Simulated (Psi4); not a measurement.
# AsH3 (arsine): BHLYP/cc-pVTZ

What is the vertical singlet–triplet gap of AsH3 (arsine) at BHLYP/cc-pVTZ? 

The calculation is run with Psi4 1.11.

2 further runs of the same task are left out: 2 set aside as unsound or not needed. Runs told in other sessions of the task aren't counted.

**Experimental background.**

From NIST CCCBDB, for the gas: dipole moment 0.2 D.

The results are compared with them further down.

## (1) The structure to begin with

AsH3 has 4 atoms, charge 0, and is taken as a singlet. As SMILES, `[AsH3]`. The coordinates come from a PBE0-D4/def2-TZVP relaxation.

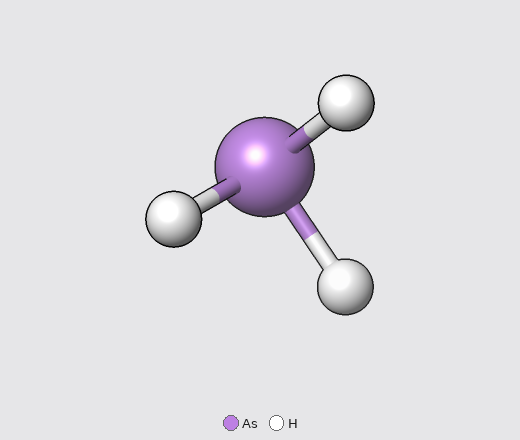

The structure, seen from a chosen angle (arsenic purple, hydrogen white).

## (2) The energy at BHLYP/cc-pVTZ

input.dat

```
memory 1.6 GB

molecule system {
  As    -0.215800     0.487600    -0.346000
  H      0.349900     0.630300     1.059400
  H     -1.068000    -0.705500     0.061100
  H      0.933900    -0.412500    -0.774500
  units angstrom
  symmetry c1
}

set globals {
  puream true
  e_convergence 1e-09
  d_convergence 1e-08
  scf_type pk
  dft_radial_points 99
  dft_spherical_points 590
}

energy('bhhlyp/cc-pVTZ')
```

The run is started by

```sh
$ psi4 -n 1 input.dat output.dat
```

output.dat:

```text
[...]
  Running in c1 symmetry.
[...]
  Nuclear repulsion =   35.153177936618192
[...]
  Multiplicity = 1
[...]
  Nalpha       = 18
  Nbeta        = 18
[...]
    Number of basis functions: 85
[...]
   @RKS iter   1: -2236.70450975935546   -2.39263e+00   2.33534e-02 ADIIS/DIIS
[...]
   @RKS iter   9: -2237.68497350557800   -1.36424e-11   5.10192e-09 DIIS
[...]
    Orbital Energies [Eh]
    ---------------------
    Doubly Occupied:
       1A   -428.427745     2A    -54.777057     3A    -48.895973
       4A    -48.895973     5A    -48.894898     6A     -7.387280
       7A     -5.367803     8A     -5.367803     9A     -5.363508
      10A     -1.823748    11A     -1.823748    12A     -1.819896
      13A     -1.819896    14A     -1.817438    15A     -0.719794
      16A     -0.422590    17A     -0.422586    18A     -0.325165
[...]
  @RKS Final Energy: -2237.68497350557800
   => Energetics <=
    Nuclear Repulsion Energy =             35.1531779366181922
    One-Electron Energy =               -3186.6071986277975157
    Two-Electron Energy =                 956.7092751017122509
    DFT Exchange-Correlation Energy =     -42.9402279161109490
    Empirical Dispersion Energy =           0.0000000000000000
    VV10 Nonlocal Energy =                  0.0000000000000000
    Total Energy =                      -2237.6849735055780002
[...]
 Multipole Moments:
 ------------------------------------------------------------------------------------
     Multipole            Electronic (a.u.)      Nuclear  (a.u.)        Total (a.u.)
 ------------------------------------------------------------------------------------
 L = 1.  Multiply by 2.5417464519 to convert [e a0] to [Debye]
 Dipole X            :         -0.8308488            0.8719188            0.0410700
 Dipole Y            :          1.8773532           -1.9702011           -0.0928478
 Dipole Z            :         -1.3320997            1.3979791            0.0658794
 Magnitude           :                                                    0.1210271
[...]
```

Run time: 25 s. Hardware: 1 thread of Intel Xeon Platinum 8259CL at 2.50GHz (Skylake/Cascade Lake), shared host; peak memory 1.7 GiB.

## (3) The triplet: energy and forces at UBHLYP/cc-pVTZ

input.json

```json
{
 "schema_name": "qcschema_input",
 "schema_version": 1,
 "molecule": {
  "schema_name": "qcschema_molecule",
  "schema_version": 2,
  "symbols": ["As", "H", "H", "H"],
  "geometry": [-0.4078029, 0.92143046, -0.65384524, 0.66121517, 1.19109438, 2.00197586, -2.0182275, -1.33320178, 0.11546227, 1.76481523, -0.77951203, -1.46359288],
  "molecular_charge": 0,
  "molecular_multiplicity": 3,
  "fix_symmetry": "c1"
 },
 "driver": "gradient",
 "model": {
  "method": "bhhlyp",
  "basis": "cc-pVTZ"
 },
 "keywords": {
  "reference": "uks",
  "puream": true,
  "e_convergence": 1e-09,
  "d_convergence": 1e-08,
  "scf_type": "pk",
  "dft_radial_points": 99,
  "dft_spherical_points": 590,
  "maxiter": 100,
  "scf_properties": ["LOWDIN_CHARGES", "MAYER_INDICES", "MULLIKEN_CHARGES"]
 }
}
```

The run is started by

```sh
$ psi4 --qcschema input.json -n 1 --memory 1600MB
```

stdout (excerpt; [...] marks lines left out):

```text
[...]
  Running in c1 symmetry.
[...]
  Nuclear repulsion =   35.153177912119610
[...]
  Multiplicity = 3
[...]
  Nalpha       = 19
  Nbeta        = 17
[...]
    Number of basis functions: 85
[...]
   @UKS iter   1: -2236.63003684352088   -2.31816e+00   2.22523e-02 ADIIS/DIIS
[...]
   @UKS iter  25: -2237.46473964686129   -1.31877e-11   2.59797e-09 DIIS
[...]
   @S^2 Observed:                2.008026082E+00
[...]
  @UKS Final Energy: -2237.46473964686129
   => Energetics <=
    Nuclear Repulsion Energy =             35.1531779121196095
    One-Electron Energy =               -3184.9418163966174689
    Two-Electron Energy =                 955.2515055468549008
    DFT Exchange-Correlation Energy =     -42.9276067092188356
    Empirical Dispersion Energy =           0.0000000000000000
    VV10 Nonlocal Energy =                  0.0000000000000000
    Total Energy =                      -2237.4647396468617444
  UHF NO Occupations:
  HONO-2 :   17  A 1.9977414
  HONO-1 :   18  A 1.0000000
[...]
 Multipole Moments:
 ------------------------------------------------------------------------------------
     Multipole            Electronic (a.u.)      Nuclear  (a.u.)        Total (a.u.)
 ------------------------------------------------------------------------------------
 L = 1.  Multiply by 2.5417464519 to convert [e a0] to [Debye]
 Dipole X            :         -0.9239979            0.8719188           -0.0520791
 Dipole Y            :          2.0073949           -1.9702011            0.0371938
 Dipole Z            :         -1.4356976            1.3979791           -0.0377184
 Magnitude           :                                                    0.0742852
[...]
  Mulliken Charges: (a.u.)
   Center  Symbol    Alpha    Beta     Spin     Total
       1    AS    17.14246 15.75267  1.38979  0.10486
       2     H     0.68153  0.38229  0.29924 -0.06383
       3     H     0.49453  0.48269  0.01183  0.02278
[...]
  -Total Gradient:
     Atom            X                  Y                   Z
    ------   -----------------  -----------------  -----------------
       1        0.046824896517     0.022044596398     0.002408480386
       2       -0.023364414076    -0.013791410952    -0.026344963892
       3        0.011844514316    -0.015786355979     0.012739127254
       4       -0.035305141952     0.007533254153     0.011197320160
[...]
```

The result, in JSON:

```text
{
 "driver": "gradient",
 "model": {
  "method": "bhhlyp",
  "basis": "cc-pVTZ"
 },
 "success": true,
 "return_result": [0.04682489651650147, 0.022044596397925054, 0.002408480386109045, -0.023364414075617748, -0.013791410951755583, -0.02634496389176079, 0.011844514316487725, -0.015786355978750985, 0.012739127254265278, -0.035305141952486865, 0.007533254152610608, 0.01119732016016075],
 "properties": {
  "calcinfo_nbasis": 85,
  "calcinfo_nmo": 85,
  "calcinfo_nalpha": 19,
  "calcinfo_nbeta": 17,
  "calcinfo_natom": 4,
  "nuclear_repulsion_energy": 35.15317791211961,
  "return_energy": -2237.4647396468613,
  "return_gradient": [0.04682489651650147, 0.022044596397925054, 0.002408480386109045, -0.023364414075617748, -0.013791410951755583, -0.02634496389176079, 0.011844514316487725, -0.015786355978750985, 0.012739127254265278, -0.035305141952486865, 0.007533254152610608, 0.01119732016016075],
  "scf_one_electron_energy": -3184.9418163966175,
  "scf_two_electron_energy": 955.2515055468549,
  "scf_xc_energy": -42.927606709218836,
  "scf_dipole_moment": [-0.052079083830078976, 0.037193800188344506, -0.037718430052606555],
  "scf_total_energy": -2237.4647396468613,
  "scf_total_gradient": [0.04682489651650147, 0.022044596397925054, 0.002408480386109045, -0.023364414075617748, -0.013791410951755583, -0.02634496389176079, 0.011844514316487725, -0.015786355978750985, 0.012739127254265278, -0.035305141952486865, 0.007533254152610608, 0.01119732016016075],
  "scf_iterations": 25
 }
}
```

Wall time 94 s (1 thread of Intel Xeon Platinum 8259CL at 2.50GHz (Skylake/Cascade Lake), shared host); peak memory 1.7 GiB.

## (4) Results

Level: BHLYP/cc-pVTZ.

```
                                        quantity           value
                           singlet: total energy  -2237.68497 Eh
                          singlet: dipole moment          0.31 D
                            singlet: HOMO energy        -8.85 eV
                            singlet: LUMO energy         1.40 eV
                          singlet: HOMO–LUMO gap        10.25 eV
                           triplet: total energy  -2237.46474 Eh
                          triplet: dipole moment          0.19 D
     triplet: HOMO energy (highest over α and β)        -2.99 eV
                                   triplet: ⟨S²⟩           2.008
               triplet: largest force on an atom      2.664 eV/Å
vertical energy of the triplet above the singlet        5.993 eV
```

**Reading.** At this shape the triplet lies 5.99 eV (578 kJ/mol) above the singlet. At BHLYP/cc-pVTZ: Experiment gives 0.20 D for the dipole moment (NIST CCCBDB), so the computed value is 0.11 D (54 %) too high. Mulliken charges (triplet) run from -0.06 on H2 to +0.10 on As1.
